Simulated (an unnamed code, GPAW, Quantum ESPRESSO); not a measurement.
# Angle-resolved view of the (100) face of bcc K (4-atom slab), part 6 of 7

How far below the vacuum do the levels of the (100) face of bcc K (4-atom slab) lie, and where along the normal do they sit?

unnamed code, Quantum ESPRESSO 7.5 and GPAW 26.7.0; DFT, LDA, plane-wave PAW, default files, scalar-relativistic (the session's first sound run).

So far, work function, upper face (eV): step 3 (relaxation, LDA) 2.42; step 4 (layer-resolved bands, DOS and potential, LDA) 2.39; step 6 (Quantum ESPRESSO: planar potential) 2.40.

### Step 9. The same cell in GPAW

This step: DFT, LDA, PAW datasets of GPAW, plane waves, scalar-relativistic (GPAW 26.7.0).

GPAW, with its own PAW datasets and plane waves, is a further check on the main run's cell.

Contents of run.py:

```python
import json
import numpy as np
from ase import Atoms
from ase.parallel import paropen
from gpaw import GPAW, PW, FermiDirac, Mixer, MixerDif, setup_paths

atoms = Atoms(['K', 'K', 'K', 'K'],
              cell=[[5.225, 0.0, 0.0], [0.0, 5.225, 0.0], [0.0, 0.0, 20.8375]],
              scaled_positions=[[1.0, 1.0, 0.677778], [0.5, 0.5, 0.562687], [1.0, 1.0, 0.437313], [0.5, 0.5, 0.322222]],
              pbc=(True, True, True))
params = dict(mode=PW(420),
              xc='LDA',
              kpts={'size': (8, 8, 1), 'gamma': True},
              occupations=FermiDirac(0.05),
              nbands=-17,
              maxiter=200,
              txt='gs.txt',
              mixer=Mixer(0.05, 8, 80))
atoms.calc = calc = GPAW(**params)
atoms.get_potential_energy()
ef = calc.get_fermi_level()
nk, ns = len(calc.get_ibz_k_points()), calc.get_number_of_spins()
out = dict(free=atoms.get_potential_energy(force_consistent=True), ef=ef, nel=calc.get_number_of_electrons(), cell=atoms.cell[:], frac=atoms.get_scaled_positions(wrap=False),
           eig=[[calc.get_eigenvalues(k, s) for k in range(nk)] for s in range(ns)], forces=atoms.get_forces(apply_constraint=False))
out['v'] = calc.get_electrostatic_potential().mean(axis=(0, 1))
out['site_potential'] = calc.get_atomic_electrostatic_potentials()
dos = calc.dos(shift_fermi_level=False)
e = ef + np.arange(-30, 12, 0.05)
out['e'], out['dos'] = e - ef, dos.raw_dos(e, width=0.15)
kpts = [[0.5, 0.5, 0.0], [0.475, 0.475, 0.0], [0.45, 0.45, 0.0], [0.425, 0.425, 0.0], ..., [0.5, 0.464286, 0.0]]  # list cut here
bands = calc.fixed_density(kpts=kpts, symmetry='off', txt='bands.txt', convergence={'bands': -4})
out['band_e'] = [[bands.get_eigenvalues(k, s) for k in range(len(kpts))] for s in range(ns)]
bands.write('bands.gpw', mode='all')
with paropen('out.json', 'w') as f:
    json.dump(out, f, default=lambda a: a.tolist())
```

Run with:

```bash
OMP_NUM_THREADS=1 mpirun -n 4 gpaw python run.py > run.log
```

What it wrote:

```text
__  _  _
 | _ |_)|_||  |
 |__||  | ||/\| - 26.7.0

units:  Angstrom and eV
cores:  4
OpenMP: True

Versions:

Paths:

Git-hashes:

OMP_NUM_THREADS: 1

Environment variables:
  GPAW_CPUPY:          False
  GPAW_DEBUG:          False
  GPAW_MPI_BACKEND:    cgpaw
  GPAW_MPI_OPTIONS:    None
  GPAW_NO_C_EXTENSION: False
  GPAW_NO_GPU_MPI:     False
  GPAW_TRACE:          False
  GPAW_USE_GPUS:       False

Input parameters:
  mode=PW(ecut=420.0),
  kpts=MonkhorstPack(size=(8, 8, 1), gamma=True),
  maxiter=200,
  mixer=Pulay(name='pulay', nmaxold=8, beta=0.05, weight=80, sigma=0.015, g_ss=None),
  nbands=-17,
  occupations=Occupations(name='fermi-dirac', width=0.05, fixmagmom=False),
  xc=XC(name='LDA')

Diagonalizing LCAO Hamiltonian
Converting LCAO to pw mode
    .------------.
   /|            |
  / |            |
 *  |            |
 |  |            |
 |  |            |
 |  |            |
 |  |            |
 |  |            |
 |  |            |
 |  |            |
 K  |            |
 |  |            |
 |  |    K       |
 |  |            |
 |  |            |
 |  |            |
 |  |            |
 K  |            |
 |  |    K       |
 |  |            |
 |  |            |
 |  |            |
 |  |            |
 |  |            |
 |  |            |
 |  .------------.
 | /            /
 |/            /
 *------------*

Atoms  # Å, Bohr magnetons
|   | symbol |        x |        y |         z |    initial magnetic moments |
|---|--------|----------|----------|-----------|-----------------------------|
| 0 |      K | 5.225000 | 5.225000 | 14.123199 | ( 0.0000,  0.0000,  0.0000) |
| 1 |      K | 2.612500 | 2.612500 | 11.724990 | ( 0.0000,  0.0000,  0.0000) |
| 2 |      K | 5.225000 | 5.225000 |  9.112510 | ( 0.0000,  0.0000,  0.0000) |
| 3 |      K | 2.612500 | 2.612500 |  6.714301 | ( 0.0000,  0.0000,  0.0000) |

Unit cell  # Å
| periodic |        x |        y |         z |   lengths |    angles |
|----------|----------|----------|-----------|-----------|-----------|
|      yes | 5.225000 | 0.000000 |  0.000000 |  5.225000 | 90.000000 |
|      yes | 0.000000 | 5.225000 |  0.000000 |  5.225000 | 90.000000 |
|      yes | 0.000000 | 0.000000 | 20.837500 | 20.837500 | 90.000000 |

Number of symmetries: 8
Symmetry operations  # r_c * U_cc + t_c -> r_c
|   | kind |            matrix            |
|---|------|------------------------------|
| 0 |  E   |  1, 0, 0,  0, 1, 0,  0, 0, 1 |
| 1 |  σ   |  1, 0, 0,  0,-1, 0,  0, 0, 1 |
| 2 |  σ   |  0, 1, 0,  1, 0, 0,  0, 0, 1 |
| 3 |  C4  |  0, 1, 0, -1, 0, 0,  0, 0, 1 |
| 4 |  C4  |  0,-1, 0,  1, 0, 0,  0, 0, 1 |
| 5 |  σ   |  0,-1, 0, -1, 0, 0,  0, 0, 1 |
| 6 |  σ   | -1, 0, 0,  0, 1, 0,  0, 0, 1 |
| 7 |  C2  | -1, 0, 0,  0,-1, 0,  0, 0, 1 |

BZ-sampling:
  Number of BZ points: 64
  Number of IBZ points: 15

  Monkhorst-Pack size: [8, 8, 1]
  Monkhorst-Pack shift: [0.0625, 0.0625, 0.0]

K-points  # in reciprocal-cell coordinates
|     |                                coordinates |     weight |
|-----|--------------------------------------------|------------|
|   0 | (  0.00000000,   0.00000000,   0.00000000) | 0.01562500 |
|   1 | (  0.12500000,   0.00000000,   0.00000000) | 0.06250000 |
|   2 | (  0.12500000,   0.12500000,   0.00000000) | 0.06250000 |
|   3 | (  0.25000000,   0.00000000,   0.00000000) | 0.06250000 |
|   4 | (  0.25000000,   0.12500000,   0.00000000) | 0.12500000 |
|   5 | (  0.25000000,   0.25000000,   0.00000000) | 0.06250000 |
|   6 | (  0.37500000,   0.00000000,   0.00000000) | 0.06250000 |
|   7 | (  0.37500000,   0.12500000,   0.00000000) | 0.12500000 |
|   8 | (  0.37500000,   0.25000000,   0.00000000) | 0.12500000 |
|   9 | (  0.37500000,   0.37500000,   0.00000000) | 0.06250000 |
| ... |                                            |            |
|  14 | (  0.50000000,   0.50000000,   0.00000000) | 0.01562500 |

Plane wave coefficients: 11149
Cutoff: 420.0 eV

Spin-components: 1 (collinear spins)
Bands:           35
Projectors:      20
Spin-degeneracy: 2
Datatype:        complex128

  Storage: CPU
  Wave functions: 93_651_600 bytes (23_412_900 per core)
  Projectors: 48_163_680 bytes (12_040_920 per core)

Parallelization:
  kpt:    4
  domain: 1
  band:   1

Density:
  Valence electrons: 36.0
  Components: 1
  Grid points: [ 25  25 100]
  Charge: 0.0  # |e|

Potential:
  Grid points: [ 25  25 100]

species:
  K:
    name:    Potassium
    Z:       19.0
    valence: 9
    core:    10
    charge:  0.0  # [|e|]
    file:    K.LDA.gz
    compensation charges:
      type: gauss
      rc: 0.35  # [Å]
      lmax: 2
    cutoffs:
      filter: 1.91  # [Å]
      core: 1.27  # [Å]
    projectors
    | kind |    occ | energy [eV] | rcut [Å] |
    |------|--------|-------------|----------|
    |   3s |  2.000 |     -35.177 |    1.122 |
    |   4s |  1.000 |      -2.428 |    1.122 |
    |   3p |  6.000 |     -18.839 |    1.106 |
    |    p |        |       8.373 |    1.106 |
    |    d |        |       0.000 |    0.937 |

    Using partial waves for K as LCAO basis

Reference energy: -65362.679942  # eV

eigensolver:
  PPCG
  Converge bands: occupied
  niter=2

density mixing:
  Pulay-Mixer
  Linear mixing parameters: 0.05
  Old densities: 8
  Fourier metric: weight=80, sigma=0.015

occupation numbers:
  Fermi-Dirac:
    width: 0.0500  # eV

poisson solver:
  ecut: 3360.0  # eV

xc functional:
  name: None

convergence criteria:
- Maximum [total energy] change in last 3 cyles: 0.0005 eV / valence electron
- Maximum integral of absolute [dens]ity change: 0.0001 electrons / valence electron
- Maximum integral of absolute [eigenst]ate change: 4e-08 eV^2 / valence electron
maximum number of iterations: 200

SCF iterations
|iter     |      energy | eigst |  dens |
|---------|-------------|-------|-------|
|iter:   1|   -5.559379 | +0.04 |       |
|iter:   2|   -5.502379 | -1.82 | -1.25 |
|iter:   3|   -4.852369 | -1.29 | -1.29 |
|iter:   4|   -4.846938 | -3.12 | -1.66 |
|iter:   5|   -4.822768 | -2.69 | -1.67 |
|iter:   6|   -4.839189 | -3.18 | -1.76 |
|iter:   7|   -4.828150c| -2.92 | -1.76 |
|iter:   8|   -4.824856c| -4.43 | -2.31 |
|iter:   9|   -4.824926c| -5.90 | -3.03 |
|iter:  10|   -4.825012c| -6.37 | -3.06 |
|iter:  11|   -4.824943c| -5.41 | -3.11 |
|iter:  12|   -4.824966c| -6.44 | -3.62 |
|iter:  13|   -4.824956c| -7.14 | -3.81 |
|iter:  14|   -4.824959c| -7.49c| -4.33c|

Converged in 14 steps
Energy contributions relative to reference atoms: (reference = -65362.679942)

Energy contributions:
  Kinetic:         -15.360657
  Coulomb:          17.162126
  Zero:             -2.519240
  External:          0.000000
  Xc:               -4.094279
  Entropy:          -0.025819
  Spinorbit:         0.000000
  ----------------------------
  Free energy:      -4.837868
  Extrapolated:     -4.824959

dipole moment: (37.999285, 37.999285, -0.000102)  # |e|*Ang

Fermi level: -0.628
Eigenvalues  # (at kpt = [0.000, 0.000, 0.000])
| band index |      eig [eV] | occ [0-2] |
|------------|---------------|-----------|
|          0 |       -32.822 |     2.000 |
|        ... |               |           |
|         11 |       -16.218 |     2.000 |
|         12 |       -16.218 |     2.000 |
|         13 |       -16.201 |     2.000 |
|         14 |       -16.191 |     2.000 |
|         15 |       -16.191 |     2.000 |
|         16 |        -2.711 |     2.000 |
|         17 |        -1.989 |     2.000 |
|         18 |        -0.934 |     1.996 |
|         19 |         0.041 |     0.000 |
|         20 |         0.815 |     0.000 |
|         21 |         1.053 |     0.000 |
|         22 |         1.296 |     0.000 |
|         23 |         1.600 |     0.000 |
|         24 |         2.068 |     0.000 |
|         25 |         2.691 |     0.000 |
|         26 |         2.691 |     0.000 |
|        ... |               |           |
|         34 |         3.687 |     0.000 |

No gap
No difference between direct/indirect transitions

Forces  # eV/Ang
|       x |       y |        z |
|---------|---------|----------|
| 0.00000 | 0.00000 |  0.00443 |  # K    0
| 0.00000 | 0.00000 | -0.05957 |  # K    1
| 0.00000 | 0.00000 |  0.05854 |  # K    2
| 0.00000 | 0.00000 | -0.00199 |  # K    3

```

This step gave:

```yaml
free_energy: -4.838 eV
fermi_energy: -0.6276 eV
work_function_upper_face: 2.393 eV
work_function_lower_face: 2.393 eV
dos_at_the_fermi_level: 3.313 states/eV/cell
```

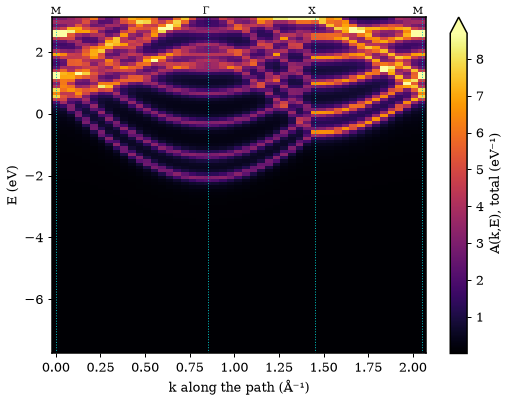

A(k,E), total over k along the path and E. Zero: Fermi level.

Peaks of A(k,E) at the labelled points: for each region the eleven nearest the zero at most, each over 6 % of that point's highest, and the highest may be left out; weight and spread sum the levels within three half widths or 0.3 eV, so near peaks share levels. Peaks of the spectral function, the first 40 of 61 rows:

| point | weight on | E (eV) | A (1/eV) | weight near the peak | rms spread of levels (eV) |
| --- | --- | --- | --- | --- | --- |
| M | total | 0.56 | 7.811 | 4 | 0.108 |
| M | total | 0.76 | 8.105 | 4 | 0.108 |
| M | total | 1.24 | 12.12 | 4 | 0.032 |
| M | total | 1.92 | 6.983 | 2 | 0 |
| M | total | 2.6 | 12.98 | 4 | 0.008 |
| M | total | 3 | 4.011 | 1 | 0 |
| M | top | 0.56 | 1.071 | 0.511 | 0.108 |
| M | top | 0.76 | 1.159 | 0.511 | 0.108 |
| M | top | 1.24 | 3.965 | 1.337 | 0.032 |
| M | top | 1.92 | 2.217 | 0.63 | 0 |
| M | top | 2.6 | 5.218 | 1.621 | 0.008 |
| M | top | 3 | 1.311 | 0.31 | 0 |
| M | middle | 0.56 | 2.792 | 1.501 | 0.108 |
| M | middle | 0.76 | 2.895 | 1.501 | 0.108 |
| M | middle | 1.22 | 0.779 | 0.202 | 0.032 |
| M | middle | 1.92 | 1.893 | 0.576 | 0 |
| M | middle | 2.58 | 1.14 | 0.333 | 0.006 |
| M | middle | 3 | 0.674 | 0.186 | 0 |
| Γ | total | -2.08 | 3.27 | 1 | 0 |
| Γ | total | -1.36 | 3.302 | 1 | 0 |
| Γ | total | -0.3 | 3.288 | 1 | 0 |
| Γ | total | 0.66 | 3.354 | 1 | 0 |
| Γ | total | 1.44 | 3.969 | 2 | 0.119 |
| Γ | total | 1.68 | 4.363 | 3 | 0.196 |
| Γ | total | 1.92 | 4.258 | 2 | 0.122 |
| Γ | total | 2.22 | 3.938 | 2 | 0.152 |
| Γ | total | 2.7 | 3.82 | 1 | 0 |
| Γ | top | -2.08 | 0.513 | 0.152 | 0 |
| Γ | top | -1.36 | 1.136 | 0.349 | 0 |
| Γ | top | -0.3 | 1.137 | 0.349 | 0 |
| Γ | top | 0.66 | 0.94 | 0.281 | 0 |
| Γ | top | 1.44 | 1.081 | 0.449 | 0.114 |
| Γ | top | 1.68 | 0.845 | 0.734 | 0.213 |
| Γ | top | 1.92 | 1.157 | 0.445 | 0.117 |
| Γ | top | 2.22 | 1.256 | 0.624 | 0.151 |
| Γ | top | 2.7 | 0.694 | 0.171 | 0 |
| Γ | middle | -2.08 | 1.12 | 0.35 | 0 |
| Γ | middle | -0.3 | 0.767 | 0.237 | 0 |
| Γ | middle | 0.66 | 0.402 | 0.117 | 0 |
| Γ | middle | 1.68 | 1.135 | 0.537 | 0.15 |

The planar mean, electrostatic potential oscillates, so the rows of the table below give means over windows of 2 Å about each position, cut where the curve ends. Its maxima inside the range that stand out by 2 % of the span (Å: eV): 7.9: 0.726, 10.4: 1.07, 12.9: 0.726. Its minima: 6.7: -4.69, 9.1: -4.51, 11.8: -4.51, 14.2: -4.69.

From the Fermi level. Planar mean, electrostatic potential against z; means over each step:

| z (Å) | planar mean, electrostatic potential (eV) |
| --- | --- |
| 0 | 2.39 |
| 2 | 2.38 |
| 4 | 2.22 |
| 6 | -0.899 |
| 8 | -0.750 |
| 10 | -0.664 |
| 12 | -1.59 |
| 14 | -1.74 |
| 16 | 1.82 |
| 18 | 2.36 |
| 20 | 2.39 |

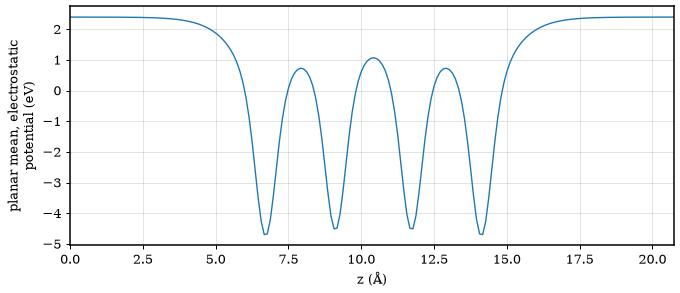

Planar mean, electrostatic potential against z.

The DOS has structure finer than the step of the table below, so its rows give means over 1 eV, whole bins alone (the curve runs from -17.4 to 2.65 eV). Peaks (eV: height): -15.8: 43.3, -15.6: 42.8, 1.9: 9.92.

DOS against E, zero at the Fermi level; means over each step:

| E (eV) | DOS (states/eV/cell) |
| --- | --- |
| -16 | 20.9 |
| -15 | 3.07 |
| -14 | 0 |
| -13 | 0 |
| -12 | 0 |
| -11 | 0 |
| -10 | 0 |
| -9 | 0 |
| -8 | 0 |
| -7 | 0 |
| -6 | 0 |
| -5 | 0 |
| -4 | 0 |
| -3 | 0 |
| -2 | 0.613 |
| -1 | 2.02 |
| 0 | 3.48 |
| 1 | 5.53 |
| 2 | 7.90 |

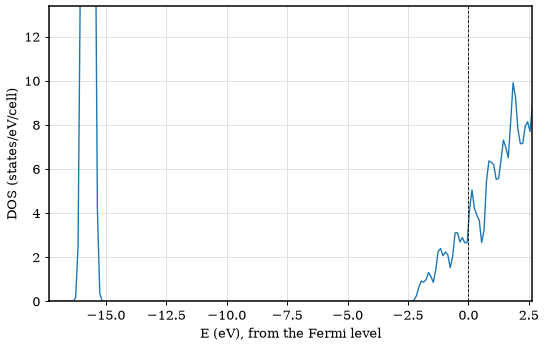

DOS, plotted against E. The peaks of deep states run off the scale.

Levels are drawn here with a half width of 0.1 eV, so heights of A(k,E) don't compare between steps with other widths.

(Continued in part 7 of 7.)

[Logs are printed without paths, hosts, clocks, repeated set-up lines and the standing remarks that a program may print on its own settings, such as how far it seeks lower states.]

[Hosts, paths, dates, database ids (printed as entryN), source tags and the programs' standing remarks are cut or masked in the printed files.]

[Maps of the electrostatic potential energy from the unnamed code leave out the sawtooth potential of an applied field or a dipole correction, so their vacuum need not be flat; work functions include it.]
